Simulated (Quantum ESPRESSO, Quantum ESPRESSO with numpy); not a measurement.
# Carriers in CdSe, part 6 of 6

How do electrons and holes move in CdSe? Find the band edges, their curvature and the transport coefficients against doping.

Quantum ESPRESSO 7.5; DFT LDA, scalar-relativistic, plane waves, GBRV ultrasoft pseudopotentials.

So far. Step 6 (Bands along a path): On this path the gap is direct, 0.36 eV, with the valence top at Γ and the conduction bottom at Γ. Step 7 (Effective masses): The refined gap is 0.365 eV, within a few meV of the value on the ground-state mesh. The valence top is threefold here, which spin–orbit coupling would split.

## (8) Transport from the interpolated bands

The bands are interpolated by star functions and summed on a fine mesh. With rigid bands and one relaxation time τ, the Seebeck coefficient is free of τ and the conductivities scale with it.

This step: DFT LDA, scalar-relativistic, plane waves, GBRV ultrasoft pseudopotentials (Quantum ESPRESSO with numpy post-processing).

Numbers from this step:

```
hole density-of-states mass at 300 K     : 1.79 m_e, all valleys
electron density-of-states mass at 300 K : 0.0543 m_e, all valleys; rough where light
gap used                                 : 0.3646 eV
```

Rigid bands, constant relaxation time; rows that the mesh does not resolve are left out; x, y and z agree. Transport, by row:

```
T (K)  doping (cm^-3, + holes)  mu - E_VBM (eV)  S x (uV/K)  sigma/tau x (1/(Ω m s))  kappa_e/tau x (W/(m K s))  S² sigma/tau x (W/(m K² s))  R_H, B along z (cm³/C)  Lorenz number (1e-8 V²/K²)  conductivity mass (m_e)  minority/majority carriers  mean S with tau ~ 1/DOS (uV/K)
  300                 -3.00e20            1.416       -12.5                  2.96e19                    2.16e14                       4.61e9                 -0.0198                        2.43                    0.286                    3.20e-25                             2.4
  300                 -1.00e20            1.067       -17.5                  1.45e19                    1.07e14                       4.41e9                 -0.0616                        2.46                    0.195                    7.20e-19                             3.4
  300                 -3.00e19           0.7916       -24.6                  6.81e18                    4.99e13                       4.12e9                   -0.21                        2.44                    0.124                    1.00e-13                            -0.6
  300                  1.00e17           0.1654       752.2                  4.28e15                    7.95e10                       2.42e9                    70.6                        6.19                    0.659                      0.0014                          -407.1
  300                  1.00e18           0.1058       580.7                  4.21e16                    2.33e11                      1.42e10                    8.49                        1.84                     0.67                     1.40e-5                           493.4
  300                  3.00e18           0.0771       486.4                  1.26e17                    6.83e11                      2.99e10                    2.83                         1.8                    0.669                     1.60e-6                           434.1
  300                  1.00e19            0.045       383.3                  4.22e17                    2.28e12                      6.20e10                   0.843                         1.8                    0.668                     1.40e-7                           336.1
  300                  3.00e19           0.0139       290.3                  1.27e18                    6.92e12                      1.07e11                   0.276                        1.81                    0.664                     1.40e-8                           246.5
  300                  1.00e20          -0.0266       191.7                  4.29e18                    2.40e13                      1.58e11                  0.0794                        1.87                    0.657                    8.50e-10                           155.3
  300                  3.00e20          -0.0803       111.8                  1.28e19                    7.91e13                      1.60e11                  0.0251                        2.06                    0.659                    3.50e-11                            82.3
  300                  1.00e21          -0.1884        54.7                  4.04e19                    2.80e14                      1.21e11                 0.00671                        2.31                    0.698                    1.60e-13                            33.4
  600                 -3.00e20             1.41       -24.9                  2.94e19                    4.26e14                      1.82e10                 -0.0199                        2.42                    0.288                    8.60e-13                             4.2
  600                 -1.00e20            1.058       -34.7                  1.44e19                    2.10e14                      1.73e10                 -0.0623                        2.44                    0.196                     2.30e-9                             5.4
  600                 -3.00e19           0.7796       -49.6                  6.66e18                    9.44e13                      1.64e10                  -0.213                        2.36                    0.127                     1.70e-6                            -3.3
  600                 -1.00e19           0.5982       -81.3                  3.06e18                    4.03e13                      2.02e10                  -0.644                         2.2                   0.0922                     1.70e-4                           -15.3
  600                 -1.00e18           0.3866      -203.3                  4.48e17                    7.98e12                      1.85e10                   -5.72                        2.97                        -                       0.092                          -165.7
  600                 -1.00e17           0.3269        -214                  1.89e17                    1.04e13                       8.67e9                     -13                        9.16                        -                        0.76                          -243.6
  600                  1.00e17           0.3123      -188.7                  1.55e17                    1.21e13                       5.52e9                     -15                        13.1                        -                        0.77                            -264
  600                  1.00e18            0.262        92.5                  1.03e17                    1.77e13                       8.81e8                   -12.7                        28.7                        -                        0.12                          -338.8
  600                  3.00e18           0.2106         421                  1.49e17                    1.33e13                      2.64e10                  -0.769                        14.9                    0.577                       0.016                          -388.8
  600                  1.00e19           0.1484       450.6                  4.26e17                    8.67e12                      8.64e10                   0.633                        3.39                    0.663                      0.0015                          -215.7
  600                  3.00e19           0.0898       370.7                  1.26e18                    1.49e13                      1.73e11                   0.245                        1.98                    0.672                     1.60e-4                             161
  600                  1.00e20           0.0209       270.8                  4.18e18                    4.63e13                      3.06e11                  0.0738                        1.85                    0.675                     1.30e-5                           212.2
  600                  3.00e20          -0.0544       183.3                  1.24e19                    1.43e14                      4.17e11                  0.0238                        1.93                    0.681                     1.00e-6                           141.8
  600                  1.00e21          -0.1766       103.3                  3.97e19                    5.07e14                      4.24e11                  0.0065                        2.13                     0.71                     2.80e-8                            68.6
  900                 -1.00e20            1.044         -52                  1.41e19                    3.08e14                      3.83e10                 -0.0635                        2.42                    0.199                     4.90e-6                             5.9
  900                 -3.00e19           0.7596       -75.8                  6.40e18                    1.33e14                      3.67e10                  -0.219                        2.31                    0.132                     6.30e-4                            -7.8
  900                 -1.00e19           0.5743      -116.1                  2.88e18                    6.14e13                      3.88e10                  -0.647                        2.37                   0.0998                        0.02                             -49
  900                 -3.00e18           0.4539      -148.4                  1.33e18                    5.10e13                      2.93e10                   -1.56                        4.26                        -                        0.25                          -114.5
  900                 -1.00e18           0.4117      -141.1                  9.70e17                    6.04e13                      1.93e10                   -2.12                        6.92                        -                        0.63                          -145.4
  900                 -1.00e17           0.3933      -127.4                  8.48e17                    6.71e13                      1.38e10                   -2.36                         8.8                        -                        0.96                            -160
  900                  1.00e17           0.3893      -123.2                  8.24e17                    6.88e13                      1.25e10                   -2.41                        9.27                        -                        0.96                          -163.1
  900                  1.00e18           0.3722       -99.3                  7.34e17                    7.64e13                       7.23e9                   -2.57                        11.6                        -                        0.64                          -177.3
  900                  3.00e18           0.3395       -20.6                  6.16e17                    9.16e13                       2.63e8                   -2.58                        16.5                        -                         0.3                          -205.8
  900                  1.00e19           0.2687       246.5                  6.29e17                    9.70e13                      3.82e10                  -0.895                        17.1                        -                       0.053                          -264.6
  900                  3.00e19           0.1856       376.8                  1.30e18                    6.46e13                      1.84e11                   0.102                        5.53                    0.655                      0.0067                          -270.9
  900                  1.00e20           0.0874       317.7                  4.07e18                    8.09e13                      4.11e11                  0.0654                        2.21                    0.693                     5.80e-4                             7.7
  900                  3.00e20          -0.0126       231.5                  1.20e19                    2.10e14                      6.45e11                  0.0224                        1.94                    0.703                     5.30e-5                           152.2
  900                  1.00e21          -0.1554       143.2                  3.88e19                    7.14e14                      7.96e11                 0.00625                        2.05                    0.727                     2.50e-6                            97.8
```

Mean of the diagonal. The Seebeck coefficient by p-type doping:

```
p-type doping (cm^-3)  300 K (μV/K)  600 K (μV/K)  900 K (μV/K)
               1.0e17           752          -189          -123
               1.0e18           581          92.5         -99.3
               3.0e18           486           421         -20.6
               1.0e19           383           451           246
               3.0e19           290           371           377
               1.0e20           192           271           318
               3.0e20           112           183           232
               1.0e21          54.7           103           143
```

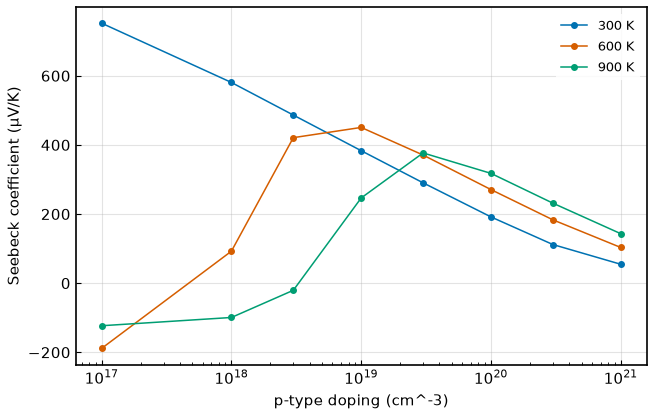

Seebeck coefficient against p-type doping.

Density of states against energy, zero at the valence-band maximum; read off at these points:

```
energy (eV)  density of states (states/eV/cell)
      -1.44                                2.08
      -1.40                                1.94
      -1.20                                1.93
      -1.00                                1.95
      -0.80                                1.65
      -0.60                                1.04
      -0.40                               0.722
      -0.20                               0.452
       0.00                               0.025
       0.20                                   0
       0.40                               0.001
       0.60                             0.00700
       0.80                               0.005
       1.00                               0.009
       1.20                              0.0170
       1.40                              0.0310
       1.60                               0.056
       1.80                               0.087
```

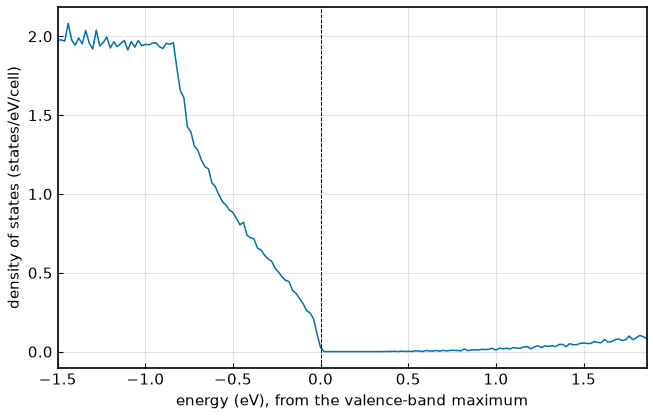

Density of states, plotted against energy.

The hot, lightly doped rows show conduction by both carriers. Its onset is set by the gap, which a semilocal level does not get right.

Settings: bands on 20×20×20 points, 1607 star functions (5 a point), sums on 120×120×120; no shift of the gap.

The thermal density-of-states mass of electrons, 0.054 mₑ, differs from 0.037 mₑ from the curvature and the valley count: the sum on the mesh is rough for so light a band.

## (9) Summary of results

* gap: 0.365 eV, direct
* valence-band maximum: Γ
* conduction-band minimum: Γ
* electron masses (mₑ): 0.0367, 0.0367, 0.0367
* hole masses along [100], from the top branch down (mₑ): 0.58, 0.58, 0.0372
* hole masses along [111], from the top branch down (mₑ): 1.26, 1.26, 0.035
* Seebeck coefficient at 300 K, p-type 1e19 cm⁻³ (x, y, z): 383, 383, 383 µV/K

**Reading.** CdSe has a direct gap of 0.36 eV at this level, from Γ to Γ, with conductivity masses of 0.037 mₑ (from the curvature) for electrons and 0.67 mₑ (thermal average) for holes. The conduction valley is nearly isotropic. It turns non-parabolic quickly (2.5 per eV), so the mass rises with filling. The valence top is 3-fold degenerate, so holes have several branches whose masses depend on direction. Spin–orbit coupling, left out here, would split a branch off, which lowers the hole density of states and the p-type Seebeck coefficient. At 1e20 cm⁻³ and 300 K the power factor over τ is larger for holes, by a factor of 36; equal relaxation times are assumed, which favours heavy bands. At low doping and high temperature, carriers excited across this gap cut the Seebeck coefficient and raise the Lorenz number. In a two-band k·p picture mₑ/m* = 1 + E_P/E_g, which gives a Kane energy of 10 eV: the mass scales with the gap, so a level that opens the gap makes the electrons heavier. Semilocal functionals usually give gaps that are too small, and light masses that are too light along with them. Spin–orbit coupling is left out, which can shift and split bands of the heavier elements.

Wall times in the study that this comes from, which may hold more runs than are used here (Quantum ESPRESSO's pw.x, LDA, CdSe, 2 atoms, cutoff 40 Ry), all on 4 MPI ranks of Arm Neoverse V1, shared host:

| run | k-mesh | dense mesh | runs | wall time |
| --- | --- | --- | --- | --- |
| SCF | 6×6×6 | – | 1 | 3.5 s |
| cell relaxation | 10×10×10 | – | 1 | 46 s |
| SCF | 10×10×10 | – | 1 | 11 s |
| states at fixed density | 20×20×20 | 20×20×20 | 1 | 46 s |
| bands at fixed density | – | – | 2 | 9.6 to 18 s each |

Each time is that of one step. Some steps read the files of earlier runs, which need not all be listed here.

[Launcher and loader lines and one remark on files are left out of these logs.]

[Logs are printed without paths, hosts, clocks, repeated set-up lines and the standing remarks that a program may print on its own settings, such as how far it seeks lower states.]

[Hosts, paths, dates, database ids (printed as entryN), source tags and the programs' standing remarks are cut or masked in the printed files.]
